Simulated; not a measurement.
# Bands of ZnGaAsSe along high-symmetry lines

ZnGaAsSe, trigonal, space group R3m (No. 160), with a = 3.949 Å and c = 19.430 Å. The plot shows bands taken from a PBEsol calculation by the program (a plane-wave cutoff of 420 eV and 12 × 12 × 12 k-points). Dots are the computed points. Zero is the top of the valence band.

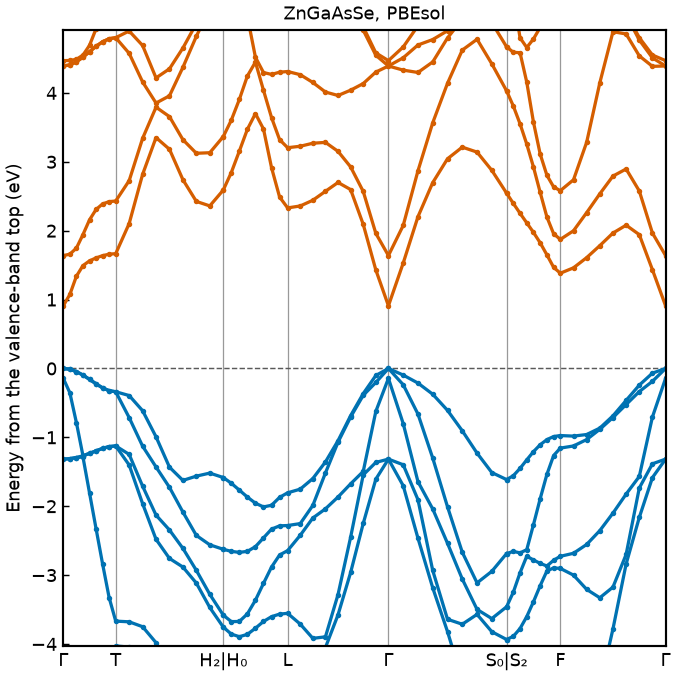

Both band edges lie at Γ on this path. The gap is 0.91 eV and direct on this path, to within 0.01 eV. Gaps from PBEsol tend to fall short of measured ones, often by a third or more. Spin–orbit coupling isn't included. The structure is taken as given: this run doesn't tell whether it is the form that the compound takes at room conditions.

| point | highest filled (eV) | lowest empty (eV) | difference (eV) |
| --- | --- | --- | --- |
| Γ | 0.00 | 0.91 | 0.91 |
| T | −0.34 | 1.67 | 2.00 |
| H₂ | −1.58 | 2.59 | 4.17 |
| H₀ | −1.58 | 2.59 | 4.17 |
| L | −1.80 | 2.33 | 4.14 |
| S₀ | −1.61 | 2.54 | 4.16 |
| S₂ | −1.61 | 2.54 | 4.16 |
| F | −0.97 | 1.38 | 2.36 |

Wall times of the underlying runs (PBEsol+D3(BJ), ZnGaAsSe, 4 atoms, k-mesh 12×12×12, cutoff 420 eV), all on 2 threads of AMD EPYC 9R45 (Zen 5), shared host:

| run | dense mesh | wall time |
| --- | --- | --- |
| cell relaxation | – | 29 s |
| SCF, dense-mesh levels and bands, from a saved state | 18×18×18 | 29 s |
